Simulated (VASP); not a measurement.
# Electronic density of states of ZnSe

Stilleite (ZnSe) in the cubic space group F4̄3m; a = 5.668 Å. Computed with r²SCAN and spin–orbit coupling in VASP (6 × 6 × 6 k-points). Zero is the top of the valence band.

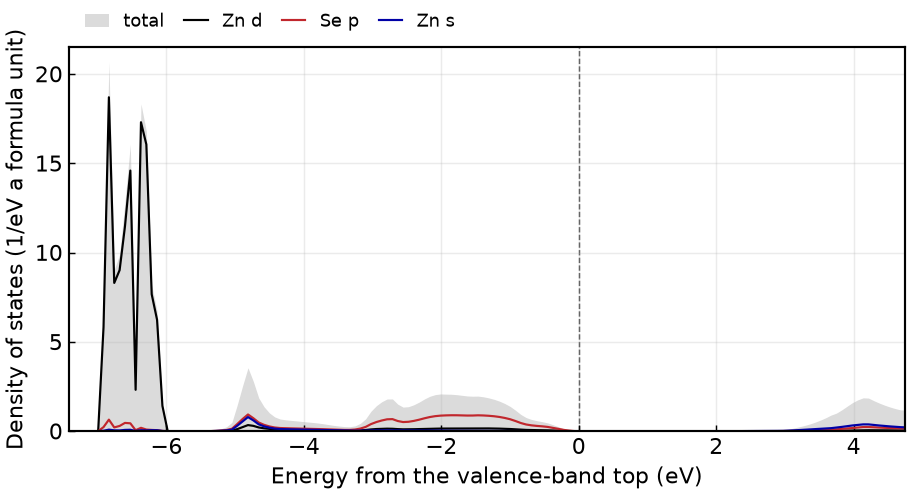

Between 0 and 1.74 eV the mesh has no states: that is the gap. The filled states reach without a break from zero down to about −5.2 eV and hold 6 electrons a formula unit; taken together they are mainly Se p (about 40 %). The next group, from −6.9 to −6.1 eV, holds 10 electrons: almost all Zn d. r²SCAN puts such filled d levels too high, by one to three eV. The run's other about 1.9 electrons a formula unit lie deeper. Gaps from r²SCAN tend to fall short of measured ones. Just above the gap the states are so sparse that the curve seems empty up to about 3.1 eV. The curves by orbital and the shares of the total count only what lies inside spheres round the atoms; the rest lies between them.

Cost of the run (VASP, SCF and DOS, r2SCAN, spin-orbit, ZnSe, 2 atoms, k-mesh 6×6×6, cutoff 400 eV): 2.5 min of wall time on 2 MPI ranks of Intel Xeon 6975P-C (Granite Rapids), shared host.
